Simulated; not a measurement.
**CHN (singlet): inputs that go wrong at distance N1–H3 = 1.582 Å**

3 inputs are run for CHN (singlet) as typed; the log has to tell whether the result can be used and what must change.

Method: the settings change from run to run; program: unnamed code, Gaussian basis.

22 further runs of the same task are left out: 1 for a mislabelled method, 12 that didn't finish, 9 set aside as unsound or not needed.

## 1. What is computed

The geometry derives from a PBE0/def2-TZVP stationary point (not a proven minimum). One bond is set to the value named and the two fragments are kept rigid.

3 atoms, charge 0, spin multiplicity 1.

Atoms are counted from 1 here; the program's logs count them from 0.

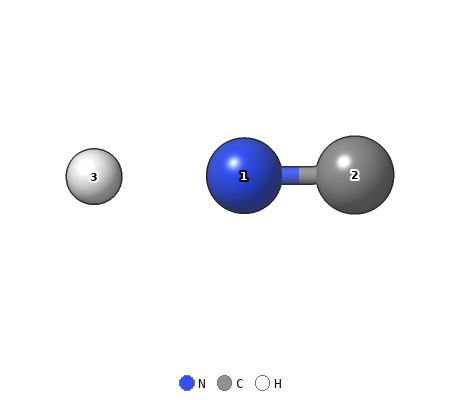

The structure; nitrogen blue, carbon grey, hydrogen white; atoms are numbered from 1 in the order of the file.

## 2. Try 1

in.yaml

```yaml
crystal:
  periodic: [false, false, false]
  atoms:
    - {symbol: N, position_ang: [0.000000, 0.000000, -0.139511]}
    - {symbol: C, position_ang: [0.000000, 0.000000, -1.302979]}
    - {symbol: H, position_ang: [0.000000, 0.000000, 1.442489]}
basis:
  gaussian: {orbitals: 6-31G}
hamiltonian: {pseudopotentials: {relativity: none}}
correlation: {method: fic_mrcisd_q, electrons: outside_noble_gas, active_space: {window: {electrons: 4, orbitals: 2}, states: [{multiplicity: 1, weights: [1, 1]}]}}
scf: {lower_state_search: full}
```

On the command line:

```bash
$ dft run in.yaml --threads 1 --pin off --events-out ev --progress --plain --max-ram 2393MiB
```

Output:

```text
Functional definition: HF
  name "HF"
  cite "Fock, Z. Phys. 61, 126 (1930) doi:10.1007/BF01340294"
  parent pbe
  exchange = exact_x
  correlation = 0
452 factors; integrals over basis functions are off by at most 5.1e-8 eV
mean field evaluation 1: about -2521.1016 eV, gradient 1.6e1 eV
mean field evaluation 2: about -2521.1108 eV, gradient 1.6e1 eV
mean field evaluation 4: about -2521.9301 eV, gradient 3.0e0 eV
mean field evaluation 8: about -2521.9642 eV, gradient 5.0e-2 eV
mean field -2521.96423331 eV, -92.6804761253 hartree, gradient 1.3e-6 eV, S^2 0.000000; 0 other end points of the search recorded, 0 dependent functions left out; unrestricted orbitals would lower it
reference -2521.96423331 eV, -92.6804761253 hartree; 7, 7 occupied and 13, 13 virtual orbitals, 452 factors
Error: 2 states are sought, and the space of determinants holds 1 states of this symmetry and spin
```

Wall time 0.12 s (1 thread of Arm Neoverse V1, shared host).

**Diagnosis.** The run stopped with an error. It says: «2 states are sought, and the space of determinants holds 1 states of this symmetry and spin». Cure: ask for fewer states or enlarge the space.

## 3. Try 2

in.yaml

```yaml
crystal:
  periodic: [false, false, false]
  atoms:
    - {symbol: N, position_ang: [0.000000, 0.000000, -0.139511]}
    - {symbol: C, position_ang: [0.000000, 0.000000, -1.302979]}
    - {symbol: H, position_ang: [0.000000, 0.000000, 1.442489]}
basis:
  gaussian: {orbitals: 6-31G}
correlation: {method: sc_nevpt2, electrons: outside_noble_gas, active_space: {window: {electrons: 4, orbitals: 2}}}
accuracy: high
output: {forces: true}
```

The command is unchanged.

Output:

```text
Functional definition: HF
  name "HF"
  cite "Fock, Z. Phys. 61, 126 (1930) doi:10.1007/BF01340294"
  parent pbe
  exchange = exact_x
  correlation = 0
468 factors; integrals over basis functions are off by at most 3.3e-9 eV
mean field evaluation 1: about -2521.1016 eV, gradient 1.6e1 eV
mean field evaluation 2: about -2521.1108 eV, gradient 1.6e1 eV
mean field evaluation 4: about -2521.9301 eV, gradient 3.0e0 eV
mean field evaluation 8: about -2521.9642 eV, gradient 5.0e-2 eV
mean field -2521.96423333 eV, -92.6804761260 hartree, gradient 2.2e-8 eV, S^2 0.000000; 0 other end points of the search recorded, 0 dependent functions left out; unrestricted orbitals would lower it
reference -2521.96423333 eV, -92.6804761260 hartree; 7, 7 occupied and 13, 13 virtual orbitals, 468 factors
state -2521.96423333 eV, -92.6804761260 hartree
state -2521.96423333 eV, -92.6804761260 hartree; corrected -2527.57749000 eV, -92.8867595038 hartree
WARN: 2 active orbitals are nearly empty or full. The corrections depend on them more than the energy does, and are more stable in an active space without them
the calculation of the forces begins
Error: an active orbital is full or empty, and SC-NEVPT2 has no forces then: leave it out of the active space
```

Run time: 0.24 s. Hardware: 1 thread of Arm Neoverse V1, shared host.

**Diagnosis.** The run stopped with an error. It says: «an active orbital is full or empty, and SC-NEVPT2 has no forces then: leave it out of the active space». Cure: drop the forces, or choose an active space whose orbitals are all partly filled.

## 4. Try 3

in.yaml

```yaml
crystal:
  periodic: [false, false, false]
  atoms:
    - {symbol: N, position_ang: [0.000000, 0.000000, -0.139511]}
    - {symbol: C, position_ang: [0.000000, 0.000000, -1.302979]}
    - {symbol: H, position_ang: [0.000000, 0.000000, 1.442489]}
basis:
  gaussian: {orbitals: cc-pVTZ, fitting: {mean_field: def2-universal-jkfit}}
correlation: {active_space: {ras: {orbitals: [5, 0, 67], electrons: 10, max_holes: 2, max_particles: 2}, fixed_orbitals: true}}
output: {forces: true}
```

Same command.

Output:

```text
Functional definition: HF
  name "HF"
  cite "Fock, Z. Phys. 61, 126 (1930) doi:10.1007/BF01340294"
  parent pbe
  exchange = exact_x
  correlation = 0
170 factors; integrals over basis functions are off by at most 1.3e0 eV
mean field evaluation 1: about -2522.8495 eV, gradient 2.2e1 eV
mean field evaluation 2: about -2523.7818 eV, gradient 1.2e1 eV
mean field evaluation 4: about -2524.1166 eV, gradient 1.3e0 eV
mean field evaluation 8: about -2524.1242 eV, gradient 1.7e-6 eV
mean field -2524.12415318 eV, -92.7598517167 hartree, gradient 1.7e-6 eV, S^2 0.000000; 0 other end points of the search recorded, 0 dependent functions left out
reference -2524.12415318 eV, -92.7598517167 hartree; 7, 7 occupied and 67, 67 virtual orbitals, 170 factors
Error: with vectors over 41734 determinants and the model space of their search the run needs 2.58 GiB of the host's memory, and 2.33 GiB are given
refused for memory
```

Wall time 0.27 s (1 thread of Arm Neoverse V1, shared host).

Diagnosis: The program refused it for memory. The method needs more than --max-ram allows. Cure: a smaller space or basis, or more memory.

## 5. How the runs ended

| try | level | ended | cause | time |
| --- | --- | --- | --- | --- |
| 1 | MRCISD+Q(4,2)/6-31G | stopped by an error | 2 states are sought, and the space of determinants holds 1 states of this symmetry and spin | 0.12 s |
| 2 | NEVPT2(4,2)/6-31G | stopped by an error | an active orbital is full or empty, and SC-NEVPT2 has no forces then: leave it out of the active space | 0.24 s |
| 3 | CISD/cc-pVTZ | out of memory | the method needs more than --max-ram allows | 0.27 s |

2 stopped by an error, 1 out of memory.
